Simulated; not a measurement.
# SiNH₅ (singlet): correlated methods under varied settings at distance N1–H4 along a hydrogen transfer = 1.012 Å

What do other methods and options give for SiNH₅ (singlet) at this geometry, and how long do they take?

Method: the settings change from run to run; program: unnamed code, Gaussian basis.

3 further runs of the same task are left out: 2 that didn't finish, 1 set aside as unsound or not needed.

## 1. The system

The geometry derives from fragments relaxed apart (PBE0/def2-TZVP) and kept rigid, so it is no stationary point. A hydrogen atom is moved between rigid fragments.

7 atoms, charge 0, spin multiplicity 1.

Atoms are counted from 1 here; the program's logs count them from 0.

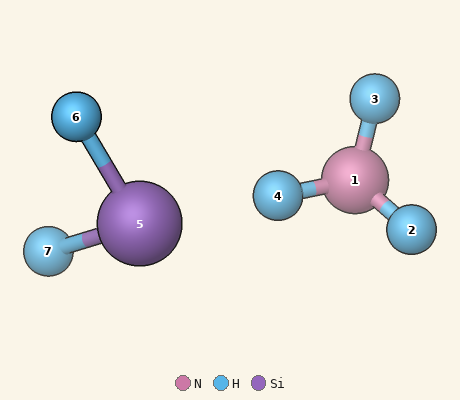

The geometry (nitrogen pink, hydrogen blue, silicon purple); atoms are numbered from 1 in the order of the file.

## 2. MP2 on RHF/STO-3G

in.yaml reads:

```yaml
crystal:
  periodic: [false, false, false]
  atoms:
    - {symbol: N, position_ang: [-1.844452, 0.025300, -0.018825]}
    - {symbol: H, position_ang: [-2.141731, 0.993134, -0.018825]}
    - {symbol: H, position_ang: [-2.141731, -0.376999, 0.861435]}
    - {symbol: H, position_ang: [-0.831991, 0.025300, -0.018825]}
    - {symbol: Si, position_ang: [0.988548, 0.025300, -0.018825]}
    - {symbol: H, position_ang: [1.600729, -0.848984, 1.071187]}
    - {symbol: H, position_ang: [1.600729, -0.848984, -1.108837]}
basis:
  gaussian: {orbitals: STO-3G}
magnetization: {spin_polarized: false}
correlation: {method: mp2, electrons: outside_noble_gas}
accuracy: high
output: {forces: true}
```

Started as:

```bash
dft run in.yaml --threads 1 --pin off --events-out ev --progress --plain --max-ram 2393MiB
```

The program printed, cut to the lines that bear on the results:

```text
Functional definition: HF
  name "HF"
  cite "Fock, Z. Phys. 61, 126 (1930) doi:10.1007/BF01340294"
  parent pbe
[...]
318 factors; integrals over basis functions are off by at most 1.3e-8 eV
[...]
mean field -9308.86194349 eV, -342.0943666501 hartree, gradient 1.2e-8 eV, S^2 0.000000; 0 other end points of the search recorded, 0 dependent functions left out; unrestricted orbitals would lower it
[...]
6 core orbitals not correlated: weight in the atoms' cores, before any rotation towards them, 1.000 or more for the frozen orbitals, at most 0.000 for the correlated occupied ones
reference -9308.86194349 eV, -342.0943666501 hartree; 7, 7 occupied and 6, 6 virtual orbitals, 318 factors
second order -2.29464006 eV of doubles, -0.00000000 eV of singles
[...]
Total energy: -9311.15658355 eV, -342.1786931169 hartree
Atom 0 at    -1.844452     0.025300    -0.018825 Å, force    -2.593820    -1.970673    -2.315113 eV/Å
Atom 1 at    -2.141731     0.993134    -0.018825 Å, force    -0.236565     1.772060     0.309832 eV/Å
Atom 2 at    -2.141731    -0.376999     0.861435 Å, force    -0.452169    -0.436320     1.777538 eV/Å
Atom 3 at    -0.831991     0.025300    -0.018825 Å, force     1.111383     0.568220     0.246236 eV/Å
Atom 4 at     0.988548     0.025300    -0.018825 Å, force     3.417776    -1.036932    -0.046139 eV/Å
Atom 5 at     1.600729    -0.848984     1.071187 Å, force    -0.627280     0.526441    -0.779698 eV/Å
Atom 6 at     1.600729    -0.848984    -1.108837 Å, force    -0.619326     0.577203     0.807344 eV/Å
Dipole moment:     0.138200     0.197995     0.266206 e Å
```

It took 0.21 s on 1 thread of Arm Neoverse V2, shared host.

## 3. MP2 on RHF/cc-pVDZ

Changes to in.yaml since step 2:

```diff
@@ -11,6 +11,5 @@
 basis:
-  gaussian: {orbitals: STO-3G}
+  gaussian: {orbitals: cc-pVDZ}
 magnetization: {spin_polarized: false}
 correlation: {method: mp2, electrons: outside_noble_gas}
-accuracy: high
-output: {forces: true}
+scf: {lower_state_search: off}
```

Same command.

The program printed, cut to the lines that bear on the results:

```text
Functional definition: HF
  name "HF"
  cite "Fock, Z. Phys. 61, 126 (1930) doi:10.1007/BF01340294"
  parent pbe
[...]
533 factors; integrals over basis functions are off by at most 1.3e-3 eV
[...]
mean field -9420.03814102 eV, -346.1800165512 hartree, gradient 2.1e-6 eV, S^2 0.000000; 0 other end points of the search recorded, 0 dependent functions left out
6 core orbitals not correlated: weight in the atoms' cores, before any rotation towards them, 1.000 or more for the frozen orbitals, at most 0.000 for the correlated occupied ones
reference -9420.03814102 eV, -346.1800165512 hartree; 7, 7 occupied and 44, 44 virtual orbitals, 533 factors
second order -7.77538722 eV of doubles, -0.00000000 eV of singles
Total energy: -9427.81352824 eV, -346.4657567614 hartree
Checks for a lower state left out: stability, starts, cluster_reference, orbital_swaps, neighbouring_geometries, increment
```

It took 0.24 s on 1 thread of Arm Neoverse V2, shared host.

## 4. CCSDT/STO-3G

Changes to in.yaml since step 3:

```diff
@@ -11,5 +11,6 @@
 basis:
-  gaussian: {orbitals: cc-pVDZ}
-magnetization: {spin_polarized: false}
-correlation: {method: mp2, electrons: outside_noble_gas}
-scf: {lower_state_search: off}
+  gaussian: {orbitals: STO-3G}
+magnetization: {spin_polarized: true, initial_magnetization: 0}
+hamiltonian: {xc: {name: PBE0}}
+correlation: {method: ccsdt, electrons: outside_noble_gas}
+scf: {lower_state_search: full}
```

The command is unchanged.

The program printed, cut to the lines that bear on the results:

```text
Functional definition: PBE0
  name "PBE0"
  cite "Adamo & Barone, J. Chem. Phys. 110, 6158 (1999) doi:10.1063/1.478522"
  cite "Perdew, Burke & Ernzerhof, Phys. Rev. Lett. 77, 3865 (1996) doi:10.1103/PhysRevLett.77.3865"
  parent pbe
[...]
311 factors; integrals over basis functions are off by at most 2.7e-8 eV
[...]
mean field -9328.48405160 eV, -342.8154658228 hartree, gradient 7.4e-6 eV, S^2 0.000000; 2 other end points of the search recorded, 0 dependent functions left out
6 core orbitals not correlated: weight in the atoms' cores, before any rotation towards them, 1.000 or more for the frozen orbitals, at most 0.000 for the correlated occupied ones
reference -9308.62917091 eV, -342.0858124156 hartree; 7, 7 occupied and 6, 6 virtual orbitals, 311 factors
second order -2.40553057 eV of doubles, -0.13368426 eV of singles
cycle   1  -3.12878316 eV  change   -5.9e-1 eV  update   6.8e-2
[...]
cycle  16  -3.50589065 eV  change   -6.1e-7 eV  update   4.5e-7
Total energy: -9312.13506157 eV, -342.2146515207 hartree
```

Wall time 1.3 s (1 thread of Arm Neoverse V2, shared host).

From the report: ⟨S²⟩ of the determinant 0.000 (pure singlet: 0.00); correlation -3.5059 eV; T1 0.014; largest double amplitude 0.13. The orbitals are Kohn-Sham ones, so correlation energy and T1 don't compare with those on Hartree-Fock orbitals.

## 5. CCSD(T) on UHF/cc-pVDZ

Changes to in.yaml since step 4:

```diff
@@ -11,6 +11,4 @@
 basis:
-  gaussian: {orbitals: STO-3G}
+  gaussian: {orbitals: cc-pVDZ}
 magnetization: {spin_polarized: true, initial_magnetization: 0}
-hamiltonian: {xc: {name: PBE0}}
-correlation: {method: ccsdt, electrons: outside_noble_gas}
-scf: {lower_state_search: full}
+correlation: {method: ccsd_t, electrons: valence}
```

The command is unchanged.

The program printed, cut to the lines that bear on the results:

```text
Functional definition: HF
  name "HF"
  cite "Fock, Z. Phys. 61, 126 (1930) doi:10.1007/BF01340294"
  parent pbe
[...]
533 factors; integrals over basis functions are off by at most 1.3e-3 eV
[...]
mean field -9420.10439960 eV, -346.1824515093 hartree, gradient 1.1e-6 eV, S^2 0.340862; 5 other end points of the search recorded, 0 dependent functions left out
determinant -9420.10439960 eV, -346.1824515093 hartree, with singles and doubles -9428.89046704 eV, -346.5053335324 hartree
determinant -9418.53070260 eV, -346.1246192113 hartree, with singles and doubles -9427.22987155 eV, -346.4443077735 hartree
determinant -9420.03814102 eV, -346.1800165512 hartree, with singles and doubles -9428.94116353 eV, -346.5071965937 hartree
6 core orbitals not correlated: weight in the atoms' cores, before any rotation towards them, 1.000 or more for the frozen orbitals, at most 0.000 for the correlated occupied ones
reference -9420.10439960 eV, -346.1824515093 hartree; 7, 7 occupied and 44, 44 virtual orbitals, 533 factors
second order -7.56087888 eV of doubles, -0.00000000 eV of singles
cycle   1  -8.78996798 eV  change   -3.9e-3 eV  update   9.4e-3
[...]
cycle  12  -8.82108736 eV  change   -5.5e-6 eV  update   5.6e-6
perturbative correction -0.21752929 eV, -0.0079940539 hartree
Total energy: -9429.14301624 eV, -346.5146145443 hartree
```

It took 6 s on 1 thread of Arm Neoverse V2, shared host.

From the report: ⟨S²⟩ of the determinant 0.341 (pure singlet: 0.00); correlation -9.0386 eV; T1 0.063; largest double amplitude 0.10.

## 6. The runs in one table

```csv
level,correlated,functions,energy (eV),time
MP2 on RHF/STO-3G,outside noble gas,19,-9311.1566,0.21 s
MP2 on RHF/cc-pVDZ,outside noble gas,57,-9427.8135,0.24 s
CCSDT/STO-3G (on PBE0 orbitals),outside noble gas,19,-9312.1351,1.3 s
CCSD(T) on UHF/cc-pVDZ,valence,57,-9429.1430,6 s
```

## 7. Results

```
quantity                        value
    runs                            4
quickest    MP2 on RHF/STO-3G, 0.21 s
 slowest  CCSD(T) on UHF/cc-pVDZ, 6 s
```

Total energies in different bases, with other cores or another treatment of relativity can't be set against each other. CCSD(T) on UHF/cc-pVDZ took 29 times as long as MP2 on RHF/STO-3G; the jobs differ in more than the method.
